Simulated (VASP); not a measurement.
# Which band structure is which?

CaF₂ and BaF₂ in one structure type (Fm3̄m), both computed with r²SCAN in VASP. They differ in one element alone, Ca and Ba, which stand in one column of the periodic table. Each panel has its zero at its own valence-band top.

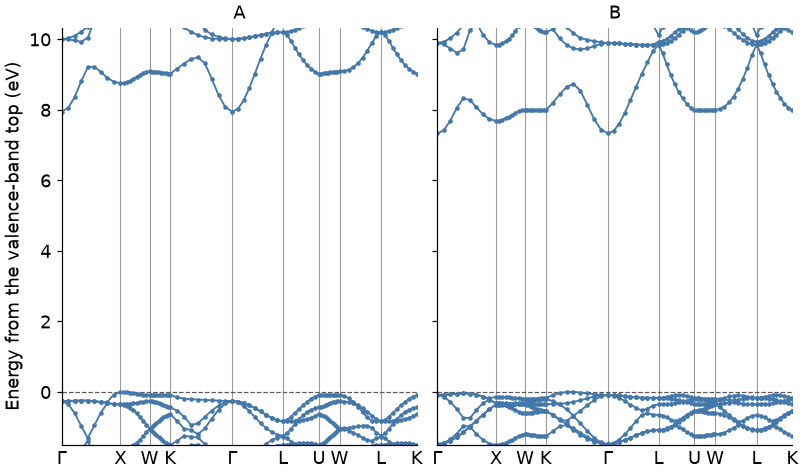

**Which panel shows which compound? The gap falls down the column in these runs.**

A is CaF₂ and B is BaF₂.

| compound | a (Å) | gap on the path (eV) | kind | valence top | conduction bottom |
| --- | --- | --- | --- | --- | --- |
| CaF₂ | 5.46 | 7.95 | indirect | X | Γ |
| BaF₂ | 6.20 | 7.33 | indirect | between K and Γ (about 44 % of the way from K) | Γ |

Both gaps are indirect on this path. Spin–orbit coupling is left out, which matters most for the heaviest of them.

What the underlying runs cost (VASP, SCF and bands, r2SCAN, 3 atoms, cutoff 460 eV), on shared hosts:

| formula | k-mesh | hardware | wall time |
| --- | --- | --- | --- |
| CaF2 | 8×8×8 | 4 MPI ranks of AMD EPYC 7R43 (Zen 3) | 3.8 min |
| BaF2 | 6×6×6 | 4 MPI ranks of Intel Xeon Platinum 8488C (Sapphire Rapids) | 62 s |
